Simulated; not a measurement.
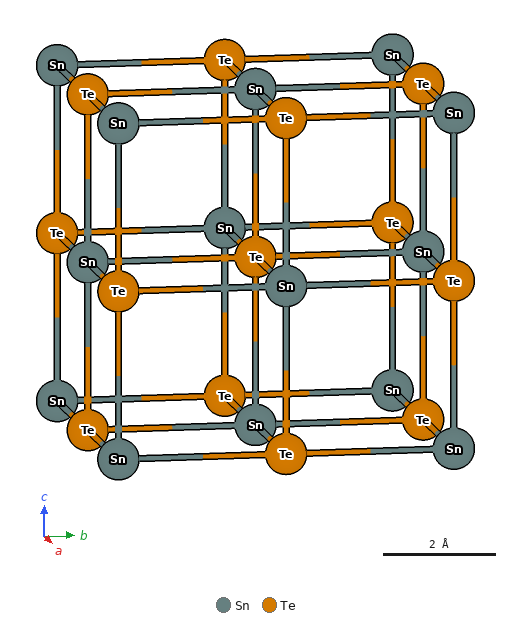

The structure (ball-and-stick view of the cell 4 times as large as that of the calculation, set on its symmetry axes, seen slightly off an axis). Near neighbours in the crystal (not all of them lie inside the picture): Sn has 6 Te at 3.05 Å; Te has 6 Sn at 3.05 Å.

# Single-point calculation of SnTe

The run: single-point calculation of SnTe (Fm-3m, 2 atoms in the cell). Method and program: DFT, LDA, all-electron LAPW, scalar-relativistic; levels at fixed fractional wave vectors of a strained or displaced cell, no spin polarisation.

The structure derives from an entry of the Crystallography Open Database. It belongs to a series of runs on one base structure; here: under 4 GPa.

**The program's output**
```
LAPW: plane waves up to 7.596 Å⁻¹, error target 5.0e-4 eV per atom; small_component_spin mean_spin; Sn in spheres of 1.537 Å, 22 of its electrons in bands, Dirac shells []; Te in spheres of 1.511 Å, 24 of its electrons in bands, Dirac shells [] (how accurate: hamiltonian.pseudopotentials.lapw.basis_error, Limitations)
Engine: dft, x86_64-unknown-linux-gnu
Pseudopotentials: kind: all_electron
Pseudopotential: Sn, LAPW, valence charge 22, lapw/all_electron/scalar/gaussian/Sn, Koelling and Harmon's equation, gaussian nucleus
Pseudopotential: Te, LAPW, valence charge 24, lapw/all_electron/scalar/gaussian/Te, Koelling and Harmon's equation, gaussian nucleus
Functional definition: SPW92
  exchange = slater_x
  correlation = pw_c
davidson cushion auto → on  (no smearing: the cushion is to keep the highest requested band from converging to the state above it; pin scf.eigensolver.cushion to override)
Crystal: 2 atoms, lattice volume = 56.643 Å³
Basis set: ecut = 219.85152265296375 eV, 411 PW (Γ), exchange–correlation at level 2
Bands: 28, of which v1, the nominal top of the filled ones, is band 23 counted from 1 (22 counted from 0)
Symmetry: 48 space group operations
Space group: Fm-3m (ITA 225), of the structure as read, at distance tolerance 3.8e-5 Å
k-points: 47 of 1000
Non-local potential: Sn, projectors of the file, none
Non-local potential: Te, projectors of the file, none
Initial density: superposition of atomic densities (chi_scale 0.1, normalization cell, long waves kept (reshape's long-wave potential 0.00 eV rms))
Initial wavefunctions: plane waves of lowest kinetic energy (no species holds an atomic orbital)
Functional: x = slater, c = lda
iter 1 solved again at ethr=2.98e-4 eV; its pass at ethr=1.00e-1 eV (dr2=1.37e-1 eV) is discarded
SCF iter   1: F=—  HF=-352677.240552 eV  |F-HF|=—  |Δ(HF+E_count)|=         —  Δρ=1.19e-2  dr2=1.37e-1  ethr=2.98e-4  ⟨swp⟩=3.0  Hψ=8575  notcnv=0
preconditioner: auto → none  [insulator: Δε(μ)=0.362 eV  Ē_g=17.812 eV  n_scr=14 (ndim 8)  ℏωp=22.1 eV  f_vac=0.012  ε∞_Penn≈2.5]
iter 2 solved again at ethr=1.95e-5 eV; its pass at ethr=2.98e-4 eV (dr2=8.99e-3 eV) is discarded
SCF iter   2: F=—  HF=-352677.203154 eV  |F-HF|=—  |Δ(HF+E_count)|=   3.74e-2  Δρ=4.29e-3  dr2=8.98e-3  ethr=1.95e-5  ⟨swp⟩=2.0  Hψ=7050  notcnv=0
SCF iter   3: F=—  HF=-352677.199870 eV  |F-HF|=—  |Δ(HF+E_count)|=   3.28e-3  Δρ=2.20e-3  dr2=3.21e-3  ethr=1.95e-5  ⟨swp⟩=2.0  Hψ=4134  notcnv=0
SCF iter   4: F=—  HF=-352677.199367 eV  |F-HF|=—  |Δ(HF+E_count)|=   5.03e-4  Δρ=2.19e-4  dr2=2.43e-5  ethr=6.98e-6  ⟨swp⟩=2.0  Hψ=4133  notcnv=0
SCF iter   5: F=—  HF=-352677.199355 eV  |F-HF|=—  |Δ(HF+E_count)|=   1.26e-5  Δρ=1.84e-5  dr2=1.07e-7  ethr=5.29e-8  ⟨swp⟩=2.9  Hψ=4194  notcnv=0
SCF iter   6: F=—  HF=-352677.199355 eV  |F-HF|=—  |Δ(HF+E_count)|=   2.05e-8  Δρ=5.12e-6  dr2=8.70e-9  ethr=2.32e-10  ⟨swp⟩=3.0  Hψ=4502  notcnv=0
SCF iter   7: F=—  HF=-352677.199355 eV  |F-HF|=—  |Δ(HF+E_count)|=   1.98e-8  Δρ=1.33e-6  dr2=6.70e-10  ethr=1.89e-11  ⟨swp⟩=3.0  Hψ=4434  notcnv=0
SCF iter   8: F=-352677.199355 eV  HF=-352677.199355 eV  |F-HF|=1.75e-10  |Δ(HF+E_count)|=  3.49e-10  Δρ=8.78e-8  dr2=3.31e-12  ethr=2.98e-12 (applied; sched 1.46e-12)  ⟨swp⟩=3.0  Hψ=4269  notcnv=0
SCF 1 converged in 8 iterations: F = -352677.199355 eV  dr2 = 3.31e-12
```

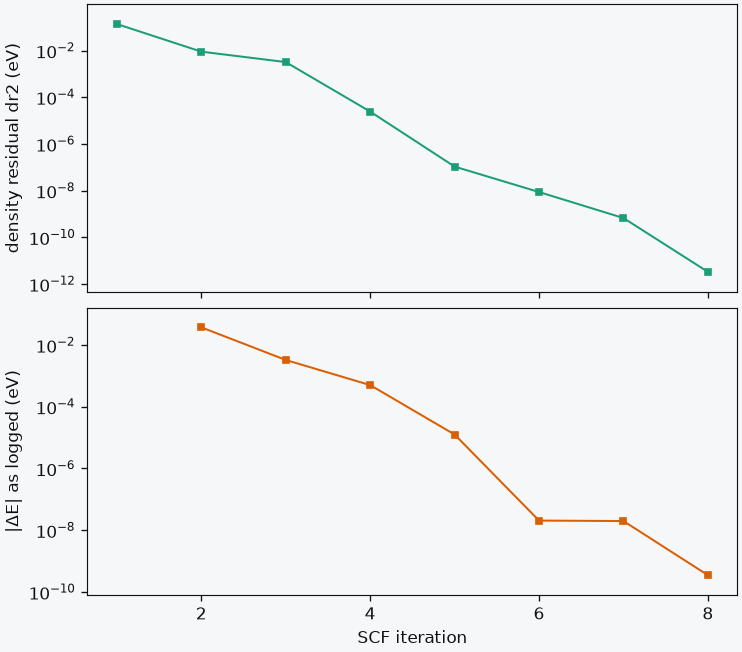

Convergence of the self-consistent field: density residual dr2 and size of the energy change against the SCF iteration. The residual falls at every step.

```
NSCF: frozen V_eff on 8 k-points
SCF converged after 8 iterations
Free energy (F): -352677.199355 eV
Harris-Foulkes:  -352677.199355 eV  (|F-HF|=1.75e-10)
Internal energy: -352677.199355 eV  (E = F + TS)
E sigma→0 (E₀):  -352677.199355 eV
Fermi energy:    13.430777 eV
--- Per-component energies (eV) ---
  E_band       = -1773.091968
  E_kinetic    = 371632.704906
  E_xc         = -8989.265598
  E_electrostatic = -715320.638662  (all electrons and nuclei)
  E_smearing   = -0.000000  (= −TS)
  E_closure    = 0.000000  (closes the sum)
  E_atoms      = -352668.424347  (free atoms, spherical and without spin; not in F)
  Σ components = -352677.199355   (vs F -352677.199355, Δ=0.00e0)
  Basis errors (estimates in eV, not in F): energy 1.6e-4 per atom: plane waves 1.6e-4 (8.4e-5 summed), levels above the bands 0.0e0, relativity 2.2e-9, radial functions 6.6e-6, core shells 2.1e-9; eigenvalues (radial functions only) 8.1e-7; not estimated: angular momenta, meshes, grids; target (lapw.basis_error) 5.0e-4; muffin-tin radii Sn 1.537 Å, Te 1.511 Å
--- Forces (eV/Å), atoms counted from 1 ---
  atom   1  Sn     0.00000000    -0.00000000     0.00000000
  atom   2  Te    -0.00000000     0.00000000     0.00000000
  max |Σ_I F_I| component: 5.52e-30 eV/Å
--- Stress (GPa, compression-positive) ---
        3.996917       0.000000       0.000000
        0.000000       3.996917       0.000000
        0.000000       0.000000       3.996917
  P = ⅓ Tr σ = 3.9969 GPa (39.969 kbar)
--- Band table (eV; the first three rows and the last of 47) ---
  k-point 0: bands = ["-145.8396", "-115.9077", "-96.0595", "-96.0595", "-96.0595", "-71.8296", "-71.8296", "-71.8296", "-23.6689", "-23.6689", "-23.6603", "-23.6603", "-23.6603", "-8.2912", "-8.2912", "-8.2765", "-8.2765", "-8.2765", "-0.0788", "9.1219", "11.1508", "11.1508", "11.1508", "17.0459", "17.0459", "17.0459", "18.2084", "18.2084"]
  k-point 1: bands = ["-145.8396", "-115.9077", "-96.0595", "-96.0595", "-96.0595", "-71.8296", "-71.8296", "-71.8296", "-23.6689", "-23.6688", "-23.6604", "-23.6601", "-23.6601", "-8.2941", "-8.2905", "-8.2772", "-8.2751", "-8.2751", "0.0509", "8.3659", "10.9167", "10.9167", "12.1961", "15.4388", "17.0751", "17.0751", "17.5297", "18.8507"]
  k-point 2: bands = ["-145.8396", "-115.9077", "-96.0595", "-96.0595", "-96.0595", "-71.8296", "-71.8296", "-71.8296", "-23.6689", "-23.6686", "-23.6605", "-23.6596", "-23.6596", "-8.3019", "-8.2887", "-8.2787", "-8.2710", "-8.2710", "0.4276", "7.3954", "10.3866", "10.3866", "12.3454", "14.8195", "16.6148", "17.3833", "17.3833", "20.3588"]
  k-point 46: bands = ["-145.8396", "-115.9077", "-96.0595", "-96.0595", "-96.0595", "-71.8296", "-71.8296", "-71.8296", "-23.6691", "-23.6681", "-23.6595", "-23.6595", "-23.6583", "-8.3129", "-8.2940", "-8.2718", "-8.2712", "-8.2606", "1.9170", "5.5473", "8.3004", "8.4353", "12.7033", "14.2619", "18.1588", "18.2796", "19.6493", "19.6899"]
```

This output came from the following input.

**The input**
```yaml
crystal:
  lattice:
    - [3.04816561529, 3.04816561529, 0.0]
    - [-3.04816561529, 3.04816561529, 0.0]
    - [0.0, 3.04816561529, 3.04816561529]
  atoms:
    - { symbol: Sn, position: [0.0, 0.0, 0.0] }
    - { symbol: Te, position: [0.5, 0.5, 0.0] }
kpoints:
  mp_grid: { grid: [10, 10, 10] }
scf:
  occupations: { method: fixed }
  convergence: { dr2_threshold: 1.0e-10 }
hamiltonian:
  xc: lda
  pseudopotentials: { kind: all_electron, lapw: { basis_error: 0.0005 } }
output:
  forces: true
  stress: true
  eigenstates:
    kpoints:
      - [0.0, 0.0, 0.0]
      - [0.5, 0.0, 0.0]
      - [0.0, 0.5, 0.5]
      - [0.0, -0.5, 0.0]
      - [0.5, 0.0, 0.5]
      - [-0.5, -0.5, -0.5]
      - [-0.5, 0.5, 0.0]
      - [0.0, 0.0, -0.5]
  eigenvalues: true
```

Launched with:
```bash
dft run input.yaml --threads 1 --pin off --max-ram 3072MiB --backend cpu --events-out ev --progress --plain --runs-dir out
```

**Results in brief**

- outcome: converged
- space group (tolerance 0.01 Å): Fm-3m (225)
- electrons in bands (core shells apart): 46
- free energy: −352677.1994 eV
- Fermi energy: 13.431 eV
- gap on the k-point mesh: 0.30 eV
- pressure: 4.00 GPa
- largest force (length of the vector): under 0.001 eV/Å
- hardware: 1 thread of Intel Xeon (Sapphire Rapids), 64 GiB of memory available, shared host
- wall time: 11 s
- peak memory: 0.41 GiB
